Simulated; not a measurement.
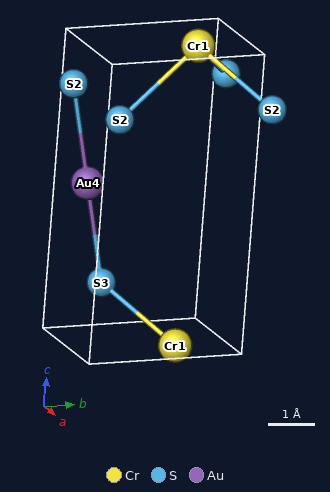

Figure 1. The structure (ball-and-stick view of the reduced cell, seen slightly off an axis; atoms are numbered from 1 in the order of the input). An atom can appear more than once, as a periodic image. Near neighbours in the periodic cell (some may lie outside the picture): Cr has 6 S at 2.37 to 2.38 Å; S has 1 Au at 2.31 Å and 3 Cr at 2.37 to 2.38 Å; Au has 2 S at 2.31 Å.

**Single-point calculation of CrAuS2**

- system: CrAuS2 (4 atoms in the cell)
- method: DFT PBEsol, scalar-relativistic, plane waves, PAW, spin-polarised

The structure derives from an entry of the Crystallography Open Database. Figures and captions count atoms from 1; the log counts them from 0 in places.

## The program's output
```
basis.fft_grid_basis auto: the FFT boxes are laid along the combinations [[1, 0, -1], [0, 1, -1], [0, 0, 1]] of the cell's own vectors, 3.482, 3.482 and 7.431 Å long. The dense box has 24×24×50 points. Along the cell's own vectors, as sized, it would have 50×50×50, 4.34 times as many. Of the 6 symmetry operations that the crystal satisfies within crystal.symmetry.tolerance (time reversal apart; of a slab, those that keep its plane) the dense box along the cell's own vectors carries 6, and the one as laid loses 4 of those. basis.fft_grid_basis: typed keeps the cell's own vectors: state it where this run's energies or levels are differenced outside the engine with another run's, or held beside a run that keeps those vectors.
Engine: dft, x86_64-unknown-linux-gnu
Pseudopotentials: kind: paw
Pseudopotential: Cr, paw, valence charge 14, recommended cutoff 420 eV (normal), Cr.paw
Pseudopotential: S, paw, valence charge 6, recommended cutoff 420 eV (normal), S.paw
Pseudopotential: Au, paw, valence charge 19, recommended cutoff 420 eV (normal), Au.paw
Functional definition: PBEsol
  exchange = pbesol_x
  correlation = pbesol_c
Crystal: 4 atoms, lattice volume = 75.133 Å³
Basis set: ecut = 420 eV, 1451 PW (Γ), FFT grids on a1−a3, a2−a3, a3, exchange–correlation on 48×48×100 points (8 copies of the dense FFT grid, shifted against one another)
Bands: 29, of which v1, the nominal top of the filled ones, is band 23 counted from 1 (22 counted from 0)
Symmetry: 6 space group operations
Space group: R3m (ITA 160), of the structure as read, at distance tolerance 4.2e-5 Å
Magnetic group: BNS 160.65 (UNI 1295), of the structure as read, at distance tolerance 4.2e-5 Å
k-points: 32 of 216 (time reversal used)
Non-local potential: Cr, projectors of the file, l = 0: 3, l = 1: 2, l = 2: 3, l = 3: 1
Non-local potential: S, projectors of the file, l = 0: 2, l = 1: 2, l = 2: 2
Non-local potential: Au, projectors of the file, l = 0: 3, l = 1: 2, l = 2: 2, l = 3: 1
PAW form: soft (Blöchl's): semilocal exchange-correlation on the pseudo side does not see the compensation charge
PAW frozen core: Cr, regenerated for the run's functional, and the local potential with it (the file was generated under x = pbe(κ = 0.804, μ = 0.2195149727645171), c = pbe(β = 0.06672455060314922))
PAW frozen core: S, regenerated for the run's functional, and the local potential with it (the file was generated under x = pbe(κ = 0.804, μ = 0.2195149727645171), c = pbe(β = 0.06672455060314922))
PAW frozen core: Au, regenerated for the run's functional, and the local potential with it (the file was generated under x = pbe(κ = 0.804, μ = 0.2195149727645171), c = pbe(β = 0.06672455060314922))
PAW one-centre angular grid: Cr, 590 points (default); XC on 64 Gauss nodes
PAW one-centre angular grid: S, 110 points (default); XC on 64 Gauss nodes
PAW one-centre angular grid: Au, 590 points (default); XC on 64 Gauss nodes
Initial density: superposition of atomic densities (chi_scale 0.1, normalization cell, long waves kept (reshape's long-wave potential 0.32 eV rms))
Starting moments: Σ|m| = 3 μB on 1 of 4 sites
Initial wavefunctions: pseudopotential atomic-orbital guess
Functional: x = pbesol(κ = 0.804, μ = 0.12345679012345678), c = pbesol(β = 0.046)
SCF iter   1: F=—  HF=-18138.952347 eV  |F-HF|=—  |Δ(HF+E_count)|=         —  Δρ=2.11e-1 (↑1.63e-1 ↓2.11e-1)  dr2=3.55e2  dr2_m=1.49e0  M=0.946 μB ∫|m|=1.593 μB  β_m=0.30  ethr=3.10e-3  ⟨swp⟩=5.3  Hψ=7660  notcnv=0
preconditioner: auto → Kerker (q_TF=auto, 2.505 Å⁻¹)  [metal: Δε(μ)=0.020 eV  Ē_g=7.789 eV  σ=0.100 eV  W_gap=0.11  n_scr=22 (ndim 8)  ℏωp=23.1 eV  f_vac=0.000  D(μ)=4.86/eV (n_scr^D=42)]
spin=Collinear: Kerker preconditioning applied to the charge; magnetization (m = ρ↑ − ρ↓) channel mixes plain (no charge-response kernel on spin).
SCF iter   2: F=—  HF=-18134.959947 eV  |F-HF|=—  |Δ(HF+E_count)|=    3.99e0  Δρ=1.80e-1 (↑1.80e-1 ↓7.21e-2)  dr2=5.08e1  dr2_m=2.36e0  M=1.166 μB ∫|m|=1.366 μB  β_m=0.30  ethr=3.10e-3  ⟨swp⟩=4.0  Hψ=5172  notcnv=0  defer=70
SCF iter   3: F=—  HF=-18128.700781 eV  |F-HF|=—  |Δ(HF+E_count)|=    6.26e0  Δρ=4.03e-2 (↑3.90e-2 ↓4.03e-2)  dr2=4.23e0  dr2_m=1.41e-1  M=2.887 μB ∫|m|=3.018 μB  β_m=0.30  ethr=3.10e-3  ⟨swp⟩=3.5  Hψ=4490  notcnv=0  defer=86
SCF iter   4: F=—  HF=-18128.208521 eV  |F-HF|=—  |Δ(HF+E_count)|=   4.92e-1  Δρ=2.25e-2 (↑2.25e-2 ↓1.89e-2)  dr2=1.75e0  dr2_m=1.87e-1  M=2.984 μB ∫|m|=3.160 μB  β_m=0.30  ethr=3.10e-3  ⟨swp⟩=2.2  Hψ=3827  notcnv=0  defer=92
SCF iter   5: F=—  HF=-18128.029424 eV  |F-HF|=—  |Δ(HF+E_count)|=   1.79e-1  Δρ=1.72e-2 (↑1.72e-2 ↓1.16e-2)  dr2=6.62e-1  dr2_m=1.21e-1  M=2.991 μB ∫|m|=3.179 μB  β_m=0.30  ethr=3.10e-3  ⟨swp⟩=2.4  Hψ=2966  notcnv=0  defer=92
SCF iter   6: F=—  HF=-18128.006978 eV  |F-HF|=—  |Δ(HF+E_count)|=   2.24e-2  Δρ=1.43e-2 (↑1.43e-2 ↓8.96e-3)  dr2=2.81e-1  dr2_m=7.35e-2  M=2.994 μB ∫|m|=3.192 μB  β_m=0.30  ethr=1.47e-3  ⟨swp⟩=2.1  Hψ=2139  notcnv=0  defer=92
Mixer restart at iter 6: flushing history
spin-set hold released at iteration 6 (the charge has settled, or the pull on large starting moments outlasts its swing): the magnetisation degrees of freedom join the quasi-Newton model from the next iteration; the mixer history was flushed
SCF iter   7: F=—  HF=-18128.017989 eV  |F-HF|=—  |Δ(HF+E_count)|=   1.10e-2  Δρ=8.09e-3 (↑8.09e-3 ↓7.39e-3)  dr2=1.20e-1  dr2_m=3.40e-2  M=2.997 μB ∫|m|=3.197 μB  β_m=0.51  ethr=6.25e-4  ⟨swp⟩=2.0  Hψ=2404  notcnv=0  defer=92
SCF iter   8: F=—  HF=-18128.036684 eV  |F-HF|=—  |Δ(HF+E_count)|=   1.87e-2  Δρ=5.80e-3 (↑5.80e-3 ↓2.21e-3)  dr2=9.66e-2  dr2_m=5.65e-3  M=2.998 μB ∫|m|=3.215 μB  β_m=0.48  ethr=2.67e-4  ⟨swp⟩=2.2  Hψ=2499  notcnv=0  defer=93
SCF iter   9: F=—  HF=-18128.029378 eV  |F-HF|=—  |Δ(HF+E_count)|=   7.31e-3  Δρ=1.09e-3 (↑1.08e-3 ↓1.09e-3)  dr2=1.97e-2  dr2_m=9.93e-5  M=2.999 μB ∫|m|=3.218 μB  β_m=0.74  ethr=2.15e-4  ⟨swp⟩=2.0  Hψ=2087  notcnv=0  defer=92
SCF iter  10: F=—  HF=-18128.026362 eV  |F-HF|=—  |Δ(HF+E_count)|=   3.02e-3  Δρ=5.65e-4 (↑5.13e-4 ↓5.65e-4)  dr2=4.20e-3  dr2_m=4.11e-5  M=2.999 μB ∫|m|=3.218 μB  β_m=0.83  ethr=4.38e-5  ⟨swp⟩=1.2  Hψ=2028  notcnv=0  defer=92
SCF iter  11: F=—  HF=-18128.025638 eV  |F-HF|=—  |Δ(HF+E_count)|=   7.24e-4  Δρ=1.82e-4 (↑1.82e-4 ↓9.39e-5)  dr2=5.79e-5  dr2_m=4.30e-6  M=2.999 μB ∫|m|=3.217 μB  β_m=0.92  ethr=9.34e-6  ⟨swp⟩=2.0  Hψ=2425  notcnv=0  defer=92
SCF iter  12: F=—  HF=-18128.025697 eV  |F-HF|=—  |Δ(HF+E_count)|=   5.85e-5  Δρ=6.30e-5 (↑6.30e-5 ↓3.94e-5)  dr2=9.56e-6  dr2_m=1.56e-7  M=2.999 μB ∫|m|=3.216 μB  β_m=0.96  ethr=1.29e-7  ⟨swp⟩=2.2  Hψ=2713  notcnv=0  defer=92
SCF iter  13: F=—  HF=-18128.025697 eV  |F-HF|=—  |Δ(HF+E_count)|=   5.18e-8  Δρ=2.07e-5 (↑2.07e-5 ↓1.30e-5)  dr2=1.27e-6  dr2_m=1.64e-8  M=2.999 μB ∫|m|=3.216 μB  β_m=0.98  ethr=2.12e-8  ⟨swp⟩=2.4  Hψ=2829  notcnv=0  defer=92
SCF iter  14: F=—  HF=-18128.025697 eV  |F-HF|=—  |Δ(HF+E_count)|=   5.21e-8  Δρ=9.33e-6 (↑9.33e-6 ↓4.98e-6)  dr2=1.92e-7  dr2_m=4.36e-9  M=2.999 μB ∫|m|=3.216 μB  β_m=0.90  ethr=2.83e-9  ⟨swp⟩=1.1  Hψ=1768  notcnv=0  defer=92
SCF iter  15: F=-18128.025697 eV  HF=-18128.025697 eV  |F-HF|=2.98e-9  |Δ(HF+E_count)|=   1.57e-8  Δρ=1.32e-6 (↑1.32e-6 ↓1.07e-6)  dr2=4.75e-9  dr2_m=1.11e-10  M=2.999 μB ∫|m|=3.216 μB  ethr=2.22e-10  ⟨swp⟩=10.5  Hψ=8085  notcnv=0
SCF 1 converged in 15 iterations: F = -18128.025697 eV  dr2 = 4.75e-9
  greatest PAW one-centre occupation: 1.001 electrons in one spin orbital (limit 2), on the Au atom at site 3 (counted from 0), in its partial waves of l = 0
```

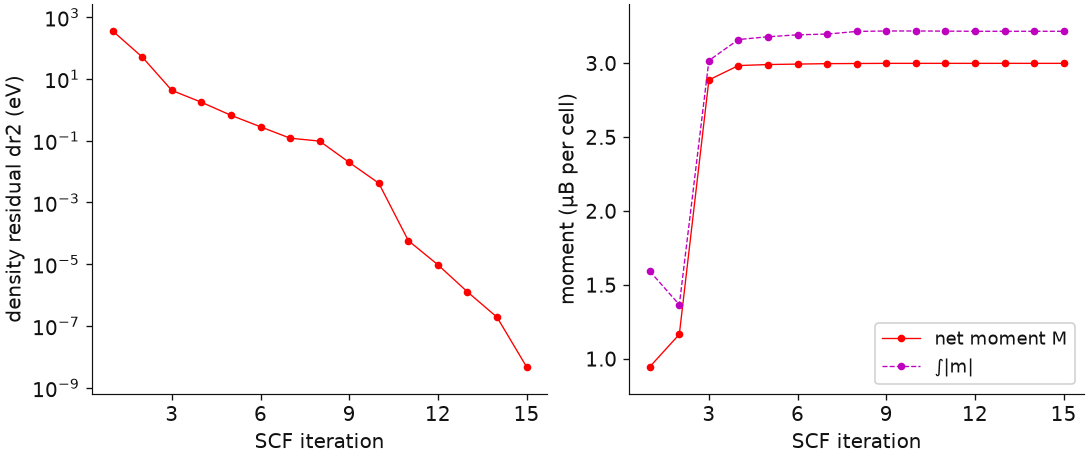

Figure 2. Convergence of the self-consistent field: density residual dr2 and magnetic moment against the SCF iteration. The residual falls at every step. The net moment goes from 0.9 to 3.0 μB per cell.

```
SCF converged after 15 iterations
Magnetization: 2.9986 μB (23.9993 up, 21.0007 down)
Absolute magnetization: 3.2174 μB (∫|ρ↑−ρ↓|, with the PAW one-centre terms)
Spin contamination: 0.0540 ħ² per cell (⟨S²⟩ above its minimum at these occupations)
Per-site moments (μB) at R_I (Å): [(2.605164654447088, 0.9787148709167481), (-0.027592582932625277, 0.9526352549955608), (-0.028925390919773742, 0.9508645574955706), (0.005227931587885597, 0.9508645574955706)]
Free energy (F): -18128.025697 eV
Harris-Foulkes:  -18128.025697 eV  (|F-HF|=2.98e-9)
Internal energy: -18128.025503 eV  (E = F + TS)
E sigma→0 (E₀):  -18128.025600 eV
Entropy (-TS):   -0.000194 eV (-0.048 meV/atom)
Fermi energy:    10.414710 eV
--- Per-component energies (eV) ---
  E_band       = -618.489381
  E_kinetic    = 1161.074925
  E_local      = -4626.547475  (includes V_loc(G=0)·N_el)
  E_nonlocal   = 217.009476
  E_hartree    = 1935.170201
  E_xc         = -556.156511
  E_vxc        = -625.188820  (∫ρ·V_xc dr)
  E_paw        = -11903.424345  (= ΣΔE_a)
  E_vpaw       = -615.180087  (= ΣTr[D̂ρ^β])
  E_aug_tail   = 0.001728  (compensation charges beyond the density's cutoff)
  E_ewald      = -4355.746880
  E_core_change = 0.593377  (= ΣΔE_core)
  E_smearing   = -0.000194  (= −TS)
  E_closure    = -0.000000  (closes the sum)
  Σ components = -18128.025697   (vs F -18128.025697, Δ=0.00e0)
--- Forces (eV/Å), atoms counted from 1 ---
  atom   1  Cr     0.00000000    -0.00000000    -0.12342184
  atom   2  S      0.00000000     0.00000000     0.11444057
  atom   3  S     -0.00000000    -0.00000000    -0.03248725
  atom   4  Au     0.00000000     0.00000000     0.04145878
  max |Σ_I F_I| component: 9.75e-6 eV/Å
--- Stress (GPa, compression-positive) ---
       -1.619749      -0.000000      -0.000000
       -0.000000      -1.619749      -0.000000
       -0.000000      -0.000000      -4.270223
  P = ⅓ Tr σ = -2.5032 GPa (-25.032 kbar)
--- Band table (eV; the first three rows and the last of 64) ---
  k-point 0 ↑: bands = ["-94.6588", "-62.2269", "-46.4012", "-45.8909", "-45.8909", "-33.7165", "-33.6834", "-33.6834", "-4.3501", "-2.6158", "2.5857", "5.6635", "5.9837", "5.9837", "7.1102", "7.1102", "7.2703", "7.2703", "7.9311", "8.5352", "8.8624", "8.8624", "9.4948", "9.4948", "12.9334", "12.9334", "12.9673", "15.2023", "17.6823"]
  k-point 1 ↑: bands = ["-94.6587", "-62.2263", "-46.4008", "-45.8943", "-45.8918", "-33.7154", "-33.6913", "-33.6854", "-4.0704", "-2.5377", "2.8388", "5.4013", "5.9727", "6.0347", "6.9643", "7.0243", "7.2562", "7.3292", "7.7593", "8.2797", "8.2877", "8.7610", "9.5289", "9.9478", "12.0174", "12.5762", "13.2102", "16.3578", "17.6966"]
  k-point 2 ↑: bands = ["-94.6585", "-62.2253", "-46.4002", "-45.9013", "-45.8937", "-33.7130", "-33.7070", "-33.6892", "-3.3870", "-2.4138", "3.3805", "4.6385", "5.5739", "6.1317", "6.4094", "6.6803", "6.9844", "7.6888", "7.7575", "8.2212", "8.2885", "8.9112", "9.5508", "9.8393", "11.8676", "12.2599", "13.1443", "15.1127", "16.4317"]
  k-point 31 ↓: bands = ["-94.6598", "-59.3763", "-46.4013", "-45.8925", "-45.8925", "-30.9656", "-30.8470", "-30.8470", "-4.0022", "-3.0842", "4.7794", "4.9318", "5.7640", "6.6112", "6.6112", "7.1263", "7.1263", "7.1396", "7.1396", "10.1886", "10.1886", "11.3654", "11.3654", "12.0339", "13.5932", "13.6037", "13.6037", "16.2993", "16.9215"]
--- Löwdin populations: 4 sites ---
  site symbol       q [e]    m [muB]
     0     Cr     13.3654     2.9953
     1      S      6.3445    -0.0409
     2      S      6.3369    -0.0450
     3     Au     18.6977     0.0410
  spilling = 0.005678 (of n_electrons = 45.000000)
```

## File populations.tsv
```
# site	symbol	l	j	q_up	q_dn
# orbitals = lowdin
# n_electrons = 45.000000
# spilling = 0.005678
0	Cr	0_3S	-	0.996697	0.996922
0	Cr	0_4S	-	0.287618	0.238295
0	Cr	1_3P	-	2.997898	2.997897
0	Cr	2_3D	-	3.898103	0.951924
1	S	0_3S	-	0.861686	0.858241
1	S	1_3P	-	2.290120	2.334477
2	S	0_3S	-	0.859613	0.856508
2	S	1_3P	-	2.286368	2.334431
3	Au	0_5S	-	0.996688	0.996676
3	Au	0_6S	-	0.542806	0.496379
3	Au	1_5P	-	2.998664	2.998621
3	Au	2_5D	-	4.831182	4.836661
```

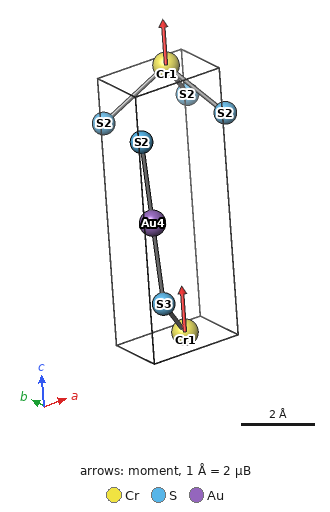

Figure 3. Magnetic moments of the sites as red arrows (ball-and-stick view of the reduced cell, seen slightly off an axis; atoms are numbered from 1 in the order of the input); small moments hardly show. The run is collinear, so the axis drawn is arbitrary. Site moments: Cr1 (2.61 μB). They are counted near the atoms and needn't add up to the moment of the cell.

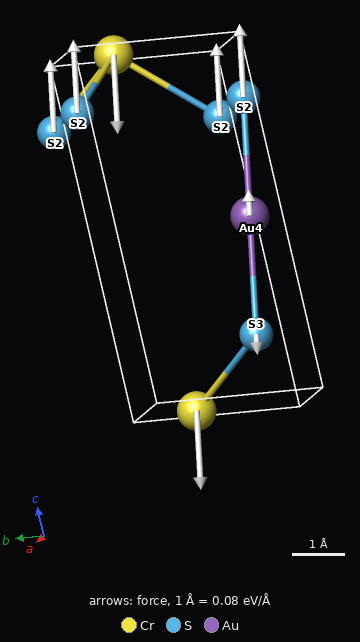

Figure 4. Forces on the atoms as white arrows (ball-and-stick view of the reduced cell, seen at an oblique angle; atoms are numbered from 1 in the order of the input). The largest act on Cr1 (0.12 eV/Å); S2 (0.11 eV/Å); Au4 (0.04 eV/Å). The geometry is not a stationary point of this energy.

This output came from the following input.

## The input
```yaml
crystal:
  lattice:
    - [1.74115, 1.0052534212, 7.1543333333]
    - [-1.74115, 1.0052534212, 7.1543333333]
    - [0.0, -2.0105068424, 7.1543333333]
  atoms:
    - { symbol: Cr, position: [0.3332666667, 0.3332666667, 0.3332666667], spin: 3.0 }
    - { symbol: S, position: [0.9403, 0.9403, 0.9403] }
    - { symbol: S, position: [0.7253, 0.7253, 0.7253] }
    - { symbol: Au, position: [0.8327, 0.8327, 0.8327] }
basis:
  ecutwfc: 420
kpoints:
  mp_grid: { grid: [6, 6, 6] }
hamiltonian:
  xc: pbesol
scf:
  occupations: { method: gaussian, width: 0.1 }
  lower_state_search: "off"
output:
  forces: true
  stress: true
  eigenvalues: true
  populations: true
magnetization:
  spin_polarized: true
```

Launch command:
```bash
dft run input.yaml --threads 1 --pin off --max-ram 2560MiB --backend cpu --events-out ev --progress --plain --runs-dir out
```

## Key numbers

```tsv
quantity	value
outcome	converged
space group (tolerance 0.01 Å)	R3m (160)
electrons treated	45
free energy	−18128.0257 eV
Fermi energy	10.415 eV
gap on the k-point mesh	0.21 eV
net moment of the cell	3.00 μB
integrated absolute moment	3.22 μB
pressure	−2.50 GPa
largest force (length of the vector)	0.123 eV/Å
hardware	1 thread of Intel Xeon @ 2.50GHz (Skylake/Cascade Lake), 189 GiB of memory available, shared host
wall time	38 s
peak memory	0.42 GiB
```

Semilocal DFT without U tends to delocalise the d electrons of such compounds and to underestimate the gap. Spin–orbit coupling is left out, which matters for Au.
